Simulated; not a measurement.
**GaH₄+ (triplet): one geometry, many settings at scale of all distances = 1.098**

Aim: run GaH₄+ (triplet) at one geometry under a spread of methods and options, and see what each costs and gives.

The runs use an electronic-structure code, Gaussian basis; the settings change from run to run.

20 further runs of the same task are left out: 3 for a known fault of the program, 16 that didn't finish, 1 set aside as unsound or not needed.

## (1) What is computed

The geometry derives from a PBE0/def2-TZVP stationary point (not a proven minimum). All distances are scaled together. No spin-orbit coupling is included. The filled d shell of Ga may be among the frozen orbitals whatever the setting's name suggests; the logs give the count.

5 atoms, charge 1, spin multiplicity 3.

Atoms are counted from 1 here; the program's logs count them from 0.

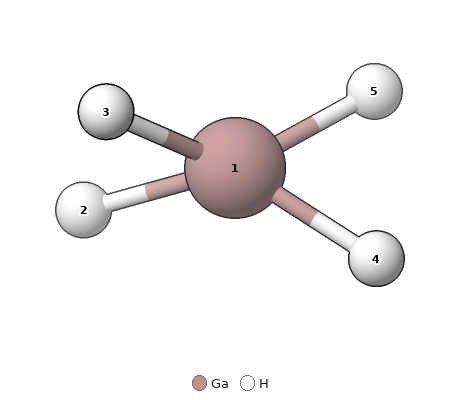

The geometry (gallium pink, hydrogen white); atoms are numbered from 1 in the order of the file.

Coordinates:

```csv
atom,x (Å),y (Å),z (Å)
Ga1,0.0000,0.0000,0.0000
H2,0.7164,0.7292,1.4865
H3,-0.7274,-0.7182,1.4866
H4,-0.7182,0.7164,-1.4919
H5,0.7292,-0.7274,-1.4812
```

## (2) NEVPT4(SD)(4,7)/6-31G*

Contents of in.yaml:

```yaml
crystal:
  periodic: [false, false, false]
  atoms:
    - {symbol: Ga, position_ang: [0.000000, 0.000000, 0.000000]}
    - {symbol: H, position_ang: [0.716449, 0.729187, 1.486548]}
    - {symbol: H, position_ang: [-0.727441, -0.718195, 1.486561]}
    - {symbol: H, position_ang: [-0.718186, 0.716440, -1.491899]}
    - {symbol: H, position_ang: [0.729177, -0.727431, -1.481210]}
basis:
  gaussian: {orbitals: "6-31G*"}
total_charge: 1
magnetization: {spin_polarized: false, initial_magnetization: 2}
correlation: {method: fic_nevpt4_sd, electrons: outside_noble_gas, active_space: {window: {electrons: 4, orbitals: 7}}}
```

Command:

```sh
$ dft run in.yaml --threads 1 --pin off --events-out ev --progress --plain --max-ram 2393MiB
```

Standard output:

```text
Functional definition: HF
  name "HF"
  cite "Fock, Z. Phys. 61, 126 (1930) doi:10.1007/BF01340294"
  parent pbe
  exchange = exact_x
  correlation = 0
439 factors; integrals over basis functions are off by at most 3.3e-4 eV
mean field evaluation 1: about -52375.4224 eV, gradient 6.7e0 eV
mean field evaluation 2: about -52375.4326 eV, gradient 6.7e0 eV
mean field evaluation 4: about -52375.8217 eV, gradient 6.6e-1 eV
mean field evaluation 8: about -52375.8223 eV, gradient 2.2e-4 eV
mean field evaluation 16: about -52375.8110 eV, gradient 3.1e-1 eV
mean field evaluation 32: about -52375.8098 eV, gradient 3.4e-1 eV
mean field -52375.82231839 eV, -1924.7759685935 hartree, gradient 1.8e-6 eV, S^2 2.000000; 4 other end points of the search recorded, 0 dependent functions left out
reference -52375.82231839 eV, -1924.7759685935 hartree; 18, 16 occupied and 25, 27 virtual orbitals, 439 factors
state -52376.83868236 eV, -1924.8133192805 hartree
state -52376.83868236 eV, -1924.8133192805 hartree; corrected -52378.29801599 eV, -1924.8669488022 hartree
Total energy: -52378.29801599 eV, -1924.8669488022 hartree
```

It took 6.5 s on 1 thread of Arm Neoverse N1, shared host.

From the report: 112 determinants; active occupations 1.94, 1.00, 1.00, 0.05, 0.01, 0.00, 0.00.

## (3) MRCISD+Q(relaxed)(4,6)/6-31G*

in.yaml: that of step 2 with these lines changed.

```diff
@@ -12,2 +12,2 @@
 magnetization: {spin_polarized: false, initial_magnetization: 2}
-correlation: {method: fic_nevpt4_sd, electrons: outside_noble_gas, active_space: {window: {electrons: 4, orbitals: 7}}}
+correlation: {method: fic_mrcisd_q_relaxed, electrons: outside_noble_gas, active_space: {window: {electrons: 4, orbitals: 6}}}
```

Same command.

Standard output, shortened:

```text
Functional definition: HF
  name "HF"
  cite "Fock, Z. Phys. 61, 126 (1930) doi:10.1007/BF01340294"
  parent pbe
[...]
439 factors; integrals over basis functions are off by at most 3.3e-4 eV
[...]
mean field -52375.82231839 eV, -1924.7759685935 hartree, gradient 1.8e-6 eV, S^2 2.000000; 4 other end points of the search recorded, 0 dependent functions left out
reference -52375.82231839 eV, -1924.7759685935 hartree; 18, 16 occupied and 25, 27 virtual orbitals, 439 factors
state -52376.78129498 eV, -1924.8112103331 hartree
contracted CI cycle   1: correlation 0.00000000 eV, 0.0000000000 hartree, residual 7.54e0 eV
contracted CI cycle   2: correlation -1.43049988 eV, -0.0525699010 hartree, residual 2.16e0 eV
contracted CI cycle   3: correlation -1.54323905 eV, -0.0567129889 hartree, residual 7.67e-1 eV
contracted CI cycle   4: correlation -1.55650180 eV, -0.0572003861 hartree, residual 3.05e-1 eV
contracted CI cycle   5: correlation -1.55855317 eV, -0.0572757727 hartree, residual 1.36e-1 eV
contracted CI cycle   6: correlation -1.55899820 eV, -0.0572921270 hartree, residual 5.78e-2 eV
contracted CI cycle   7: correlation -1.55907552 eV, -0.0572949685 hartree, residual 2.62e-2 eV
contracted CI cycle   8: correlation -1.55909347 eV, -0.0572956281 hartree, residual 1.03e-2 eV
contracted CI cycle   9: correlation -1.55909607 eV, -0.0572957237 hartree, residual 4.58e-3 eV
contracted CI cycle  10: correlation -1.55909656 eV, -0.0572957416 hartree, residual 1.68e-3 eV
contracted CI cycle  11: correlation -1.55909662 eV, -0.0572957440 hartree, residual 6.66e-4 eV
state -52376.78129498 eV, -1924.8112103331 hartree; corrected -52378.43159376 eV, -1924.8718576944 hartree
the orbitals are reached from a further start. From the first start the search ends at -52376.78125599 eV, -1924.8112089001 hartree
Total energy: -52378.43159376 eV, -1924.8718576944 hartree
```

Run time: 5.5 s. Hardware: 1 thread of Arm Neoverse N1, shared host.

From the report: 52 determinants; active occupations 1.94, 1.00, 1.00, 0.05, 0.01, 0.00.

## (4) BCCD(T) on UHF/STO-3G

in.yaml: that of step 3 with these lines changed.

```diff
@@ -9,5 +9,6 @@
 basis:
-  gaussian: {orbitals: "6-31G*"}
+  gaussian: {orbitals: STO-3G}
 total_charge: 1
-magnetization: {spin_polarized: false, initial_magnetization: 2}
-correlation: {method: fic_mrcisd_q_relaxed, electrons: outside_noble_gas, active_space: {window: {electrons: 4, orbitals: 6}}}
+magnetization: {spin_polarized: true, initial_magnetization: 2}
+correlation: {method: bccd_t, electrons: all}
+output: {forces: true}
```

The command is unchanged.

Standard output, shortened:

```text
Functional definition: HF
  name "HF"
  cite "Fock, Z. Phys. 61, 126 (1930) doi:10.1007/BF01340294"
  parent pbe
[...]
218 factors; integrals over basis functions are off by at most 6.9e-5 eV
[...]
mean field -51778.83251636 eV, -1902.8369980230 hartree, gradient 1.9e-6 eV, S^2 2.100169; 29 other end points of the search recorded, 0 dependent functions left out
determinant -51778.83251636 eV, -1902.8369980230 hartree, with singles and doubles -51781.16348424 eV, -1902.9226595125 hartree
determinant -51778.77220808 eV, -1902.8347817346 hartree, with singles and doubles -51781.11058829 eV, -1902.9207156225 hartree
determinant -51778.64978153 eV, -1902.8302826418 hartree, with singles and doubles -51781.00798131 eV, -1902.9169448852 hartree
determinant -51778.54301309 eV, -1902.8263589741 hartree, with singles and doubles -51780.90285797 eV, -1902.9130816738 hartree
[...]
reference -51778.83251636 eV, -1902.8369980230 hartree; 18, 16 occupied and 4, 6 virtual orbitals, 218 factors
second order -1.30974294 eV of doubles, -0.00000000 eV of singles
cycle   1  -2.33920016 eV  change   -5.7e-3 eV  update   7.2e-3
[...]
cycle  29  -2.33017120 eV  change   -1.4e-8 eV  update   2.5e-8
perturbative correction -0.03458674 eV, -0.0012710393 hartree
[...]
Total energy: -51781.19727430 eV, -1902.9239012746 hartree
Atom 0 at     0.000000     0.000000     0.000000 Å, force     0.013984    -0.013984    -3.782479 eV/Å
Atom 1 at     0.716449     0.729187     1.486548 Å, force    -0.223134    -0.230763    -0.957621 eV/Å
Atom 2 at    -0.727441    -0.718195     1.486561 Å, force     0.230215     0.223682    -0.957625 eV/Å
Atom 3 at    -0.718186     0.716440    -1.491899 Å, force    -0.203979     0.203512     2.847433 eV/Å
Atom 4 at     0.729177    -0.727431    -1.481210 Å, force     0.182914    -0.182448     2.850291 eV/Å
Dipole moment:    -0.001051     0.001051     0.284376 e Å
```

Run time: 17 s. Hardware: 1 thread of Arm Neoverse N1, shared host.

From the report: ⟨S²⟩ of the determinant 2.100 (pure triplet: 2.00); correlation -2.3648 eV; largest double amplitude 0.13.

## (5) CASSCF(4,4)/cc-pVDZ

in.yaml: that of step 4 with these lines changed.

```diff
@@ -9,6 +9,7 @@
 basis:
-  gaussian: {orbitals: STO-3G}
+  gaussian: {orbitals: cc-pVDZ}
 total_charge: 1
-magnetization: {spin_polarized: true, initial_magnetization: 2}
-correlation: {method: bccd_t, electrons: all}
+magnetization: {spin_polarized: false, initial_magnetization: 2}
+correlation: {active_space: {window: {electrons: 4, orbitals: 4}, states: [{multiplicity: 3, weights: [1, 1, 0.5]}], root: 2}}
+accuracy: high
 output: {forces: true}
```

Same command.

Standard output, shortened:

```text
Functional definition: HF
  name "HF"
  cite "Fock, Z. Phys. 61, 126 (1930) doi:10.1007/BF01340294"
  parent pbe
[...]
1026 factors; integrals over basis functions are off by at most 4.5e-9 eV
[...]
mean field -52382.73731878 eV, -1925.0300901706 hartree, gradient 4.8e-9 eV, S^2 2.000000; 4 other end points of the search recorded, 0 dependent functions left out
reference -52382.73731878 eV, -1925.0300901706 hartree; 18, 16 occupied and 29, 31 virtual orbitals, 1026 factors
state -52383.15092481 eV, -1925.0452899116 hartree
state -52380.15261815 eV, -1924.9351041742 hartree
state -52379.84765557 eV, -1924.9238970061 hartree
[...]
Total energy: -52379.84765557 eV, -1924.9238970061 hartree
Atom 0 at     0.000000     0.000000     0.000000 Å, force    -0.001631     0.001631     0.441092 eV/Å
Atom 1 at     0.716449     0.729187     1.486548 Å, force     1.683491     1.686148    -0.191141 eV/Å
Atom 2 at    -0.727441    -0.718195     1.486561 Å, force    -1.682078    -1.687561    -0.191111 eV/Å
Atom 3 at    -0.718186     0.716440    -1.491899 Å, force    -0.298444     0.297724    -0.031625 eV/Å
Atom 4 at     0.729177    -0.727431    -1.481210 Å, force     0.298662    -0.297941    -0.027215 eV/Å
Dipole moment:     0.000851    -0.000851    -0.230283 e Å
```

Run time: 6 s. Hardware: 1 thread of Arm Neoverse N1, shared host.

From the report: 36 determinants; active occupations (of the averaged states) 1.44, 1.24, 1.12, 0.20.

## (6) MP2 on ROHF/cc-pVDZ

in.yaml: that of step 5 with these lines changed.

```diff
@@ -12,4 +12,4 @@
 magnetization: {spin_polarized: false, initial_magnetization: 2}
-correlation: {active_space: {window: {electrons: 4, orbitals: 4}, states: [{multiplicity: 3, weights: [1, 1, 0.5]}], root: 2}}
-accuracy: high
+correlation: {method: mp2, electrons: all}
+scf: {lower_state_search: off}
 output: {forces: true}
```

The command is unchanged.

Standard output, shortened:

```text
Functional definition: HF
  name "HF"
  cite "Fock, Z. Phys. 61, 126 (1930) doi:10.1007/BF01340294"
  parent pbe
[...]
492 factors; integrals over basis functions are off by at most 8.8e-4 eV
[...]
mean field -52382.73718982 eV, -1925.0300854313 hartree, gradient 5.2e-7 eV, S^2 2.000000; 0 other end points of the search recorded, 0 dependent functions left out
reference -52382.73718982 eV, -1925.0300854313 hartree; 18, 16 occupied and 29, 31 virtual orbitals, 492 factors
second order -2.73279642 eV of doubles, -0.23424110 eV of singles
[...]
Total energy: -52385.70422734 eV, -1925.1391220489 hartree
Atom 0 at     0.000000     0.000000     0.000000 Å, force     0.000000    -0.000000    -0.000002 eV/Å
Atom 1 at     0.716449     0.729187     1.486548 Å, force    -0.461632    -0.470157    -1.000849 eV/Å
Atom 2 at    -0.727441    -0.718195     1.486561 Å, force     0.469032     0.462757    -1.000857 eV/Å
Atom 3 at    -0.718186     0.716440    -1.491899 Å, force     0.462752    -0.461626     1.004299 eV/Å
Atom 4 at     0.729177    -0.727431    -1.481210 Å, force    -0.470152     0.469027     0.997409 eV/Å
Dipole moment:     0.000000    -0.000000    -0.000000 e Å
Checks for a lower state left out: starts, cluster_reference, orbital_swaps, neighbouring_geometries, increment
```

Wall time 1.7 s (1 thread of Arm Neoverse N1, shared host).

## (7) CCSD(T) on ROHF/def2-mTZVP

in.yaml: that of step 6 with these lines changed.

```diff
@@ -9,7 +9,6 @@
 basis:
-  gaussian: {orbitals: cc-pVDZ}
+  gaussian: {orbitals: def2-mTZVP}
 total_charge: 1
 magnetization: {spin_polarized: false, initial_magnetization: 2}
-correlation: {method: mp2, electrons: all}
-scf: {lower_state_search: off}
+correlation: {method: ccsd_t, electrons: outside_noble_gas}
 output: {forces: true}
```

The command is unchanged.

Standard output, shortened:

```text
Functional definition: HF
  name "HF"
  cite "Fock, Z. Phys. 61, 126 (1930) doi:10.1007/BF01340294"
  parent pbe
[...]
477 factors; integrals over basis functions are off by at most 2.7e-4 eV
[...]
mean field -52383.46599360 eV, -1925.0568684763 hartree, gradient 6.5e-7 eV, S^2 2.000000; 3 other end points of the search recorded, 0 dependent functions left out
determinant -52383.46599360 eV, -1925.0568684763 hartree, with singles and doubles -52386.10633751 eV, -1925.1538993253 hartree
determinant -52380.54907608 eV, -1924.9496737348 hartree, with singles and doubles -52383.40491135 eV, -1925.0546237452 hartree
14 core orbitals not correlated: weight in the atoms' cores, before any rotation towards them, 0.999 or more for the frozen orbitals, at most 0.001 for the correlated occupied ones
reference -52383.46599360 eV, -1925.0568684763 hartree; 4, 2 occupied and 30, 32 virtual orbitals, 477 factors
second order -1.63306884 eV of doubles, -0.22236731 eV of singles
cycle   1  -2.61202961 eV  change   -6.1e-2 eV  update   1.7e-2
[...]
cycle  12  -2.63110763 eV  change   -2.4e-7 eV  update   1.4e-7
perturbative correction -0.06321920 eV, -0.0023232627 hartree
[...]
Total energy: -52386.16032043 eV, -1925.1558831610 hartree
Atom 0 at     0.000000     0.000000     0.000000 Å, force     0.000000     0.000000    -0.000002 eV/Å
Atom 1 at     0.716449     0.729187     1.486548 Å, force    -0.218981    -0.224691    -0.699890 eV/Å
Atom 2 at    -0.727441    -0.718195     1.486561 Å, force     0.224156     0.219516    -0.699893 eV/Å
Atom 3 at    -0.718186     0.716440    -1.491899 Å, force     0.219515    -0.218979     0.701533 eV/Å
Atom 4 at     0.729177    -0.727431    -1.481210 Å, force    -0.224690     0.224154     0.698252 eV/Å
Dipole moment:    -0.000000    -0.000000    -0.000000 e Å
```

Run time: 3.6 s. Hardware: 1 thread of Arm Neoverse N1, shared host.

From the report: correlation -2.6943 eV; T1 0.033; largest double amplitude 0.10.

## (8) NEVPT4(SD)(2,4)/cc-pVDZ

in.yaml: that of step 7 with these lines changed.

```diff
@@ -9,6 +9,5 @@
 basis:
-  gaussian: {orbitals: def2-mTZVP}
+  gaussian: {orbitals: cc-pVDZ, fitting: {mean_field: def2-universal-jkfit}}
 total_charge: 1
 magnetization: {spin_polarized: false, initial_magnetization: 2}
-correlation: {method: ccsd_t, electrons: outside_noble_gas}
-output: {forces: true}
+correlation: {method: fic_nevpt4_sd, electrons: outside_noble_gas, active_space: {window: {electrons: 2, orbitals: 4}}}
```

The command is unchanged.

Standard output:

```text
Functional definition: HF
  name "HF"
  cite "Fock, Z. Phys. 61, 126 (1930) doi:10.1007/BF01340294"
  parent pbe
  exchange = exact_x
  correlation = 0
338 factors; integrals over basis functions are off by at most 4.5e-1 eV
mean field evaluation 1: about -52382.3081 eV, gradient 6.9e0 eV
mean field evaluation 2: about -52382.7157 eV, gradient 1.7e0 eV
mean field evaluation 4: about -52382.7357 eV, gradient 2.0e-1 eV
mean field evaluation 8: about -52381.2398 eV, gradient 8.2e0 eV
mean field evaluation 16: about -52382.7218 eV, gradient 3.0e-1 eV
mean field -52382.73594823 eV, -1925.0300398036 hartree, gradient 5.3e-7 eV, S^2 2.000000; 2 other end points of the search recorded, 0 dependent functions left out
reference -52382.73594823 eV, -1925.0300398036 hartree; 18, 16 occupied and 29, 31 virtual orbitals, 338 factors
state -52382.74381486 eV, -1925.0303288970 hartree
state -52382.74381486 eV, -1925.0303288970 hartree; corrected -52385.72187716 eV, -1925.1397706682 hartree
Total energy: -52385.72187716 eV, -1925.1397706682 hartree
```

It took 3.5 s on 1 thread of Arm Neoverse N1, shared host.

From the report: 4 determinants; active occupations 1.00, 1.00, 0.00, 0.00.

## (9) HF/def2-SVP

in.yaml: that of step 8 with these lines changed.

```diff
@@ -9,5 +9,7 @@
 basis:
-  gaussian: {orbitals: cc-pVDZ, fitting: {mean_field: def2-universal-jkfit}}
+  gaussian: {orbitals: def2-SVP}
 total_charge: 1
 magnetization: {spin_polarized: false, initial_magnetization: 2}
-correlation: {method: fic_nevpt4_sd, electrons: outside_noble_gas, active_space: {window: {electrons: 2, orbitals: 4}}}
+hamiltonian: {xc: hf}
+scf: {lower_state_search: light}
+output: {orbitals: {seedname: orbitals}}
```

The command is unchanged.

Standard output:

```text
Functional definition: HF
  name "HF"
  cite "Fock, Z. Phys. 61, 126 (1930) doi:10.1007/BF01340294"
  parent pbe
  exchange = exact_x
  correlation = 0
523 factors; integrals over basis functions are off by at most 1.1e-3 eV
mean field evaluation 1: about -52376.4364 eV, gradient 7.0e0 eV
mean field evaluation 2: about -52376.4372 eV, gradient 7.0e0 eV
mean field evaluation 4: about -52376.8647 eV, gradient 4.0e-1 eV
mean field evaluation 8: about -52376.8646 eV, gradient 2.3e-4 eV
mean field evaluation 16: about -52376.8006 eV, gradient 1.1e0 eV
mean field evaluation 32: about -52366.9434 eV, gradient 2.2e1 eV
mean field -52376.86464809 eV, -1924.8142735034 hartree, gradient 1.3e-5 eV, S^2 2.000000; 0 other end points of the search recorded, 0 dependent functions left out
reference -52376.86464809 eV, -1924.8142735034 hartree; 18, 16 occupied and 34, 36 virtual orbitals, 523 factors
Total energy: -52376.86464809 eV, -1924.8142735034 hartree
```

Run time: 0.72 s. Hardware: 1 thread of Arm Neoverse N1, shared host.

## (10) CASSCF(6,7)/def2-mTZVP

in.yaml: that of step 9 with these lines changed.

```diff
@@ -9,7 +9,7 @@
 basis:
-  gaussian: {orbitals: def2-SVP}
+  gaussian: {orbitals: def2-mTZVP, point_charges: [{charge: -1.00, position_ang: [5.645, -0.771, -0.884]}]}
 total_charge: 1
 magnetization: {spin_polarized: false, initial_magnetization: 2}
-hamiltonian: {xc: hf}
+correlation: {active_space: {window: {electrons: 6, orbitals: 7}}}
 scf: {lower_state_search: light}
-output: {orbitals: {seedname: orbitals}}
+output: {forces: true}
```

Launched as before.

Standard output, shortened:

```text
Functional definition: HF
  name "HF"
  cite "Fock, Z. Phys. 61, 126 (1930) doi:10.1007/BF01340294"
  parent pbe
[...]
477 factors; integrals over basis functions are off by at most 2.7e-4 eV
[...]
mean field -52386.02595172 eV, -1925.1509452020 hartree, gradient 5.5e-6 eV, S^2 2.000000; 4 other end points of the search recorded, 0 dependent functions left out
reference -52386.02595172 eV, -1925.1509452020 hartree; 18, 16 occupied and 30, 32 virtual orbitals, 477 factors
state -52387.72247818 eV, -1925.2132913995 hartree
[...]
Total energy: -52387.72247818 eV, -1925.2132913995 hartree
Atom 0 at     0.000000     0.000000     0.000000 Å, force     0.045581     0.064971    -0.128008 eV/Å
Atom 1 at     0.716449     0.729187     1.486548 Å, force    -0.100876    -0.098205    -0.475909 eV/Å
Atom 2 at    -0.727441    -0.718195     1.486561 Å, force     0.254308     0.170128    -0.671523 eV/Å
Atom 3 at    -0.718186     0.716440    -1.491899 Å, force     0.240267    -0.182724     0.790629 eV/Å
Atom 4 at     0.729177    -0.727431    -1.481210 Å, force     0.006974    -0.012022     0.419598 eV/Å
Dipole moment:     0.154794    -0.034112    -0.019966 e Å
```

It took 16 s on 1 thread of Arm Neoverse N1, shared host.

From the report: 1,225 determinants; active occupations 1.96, 1.92, 1.00, 1.00, 0.08, 0.03, 0.02.

## (11) The runs in one table

Where basis and cores are those of an earlier FCI/cc-pVDZ run (-52385.8023 eV), and the state is the same kind, the miss against it is given.

```csv
level,correlated,functions,energy (eV),from FCI (meV),time
"NEVPT4(SD)(4,7)/6-31G*",outside noble gas,43,-52378.2980,,6.5 s
"MRCISD+Q(relaxed)(4,6)/6-31G*",outside noble gas,43,-52378.4316,,5.5 s
BCCD(T) on UHF/STO-3G,all,22,-51781.1973,,17 s
"CASSCF(4,4)/cc-pVDZ (excited root 2 of an average)",,47,-52379.8477,,6 s
MP2 on ROHF/cc-pVDZ,all,47,-52385.7042,,1.7 s
CCSD(T) on ROHF/def2-mTZVP,outside noble gas,48,-52386.1603,,3.6 s
"NEVPT4(SD)(2,4)/cc-pVDZ",outside noble gas,47,-52385.7219,80.5,3.5 s
HF/def2-SVP,,52,-52376.8646,,0.72 s
"CASSCF(6,7)/def2-mTZVP (beside a point charge)",,48,-52387.7225,,16 s
```

## (12) Outcome

```
quantity                        value
    runs                            9
quickest          HF/def2-SVP, 0.72 s
 slowest  BCCD(T) on UHF/STO-3G, 17 s
```

What this shows: Total energies in different bases, with other cores or another treatment of relativity can't be set against each other. BCCD(T) on UHF/STO-3G took 24 times as long as HF/def2-SVP; the jobs differ in more than the method.
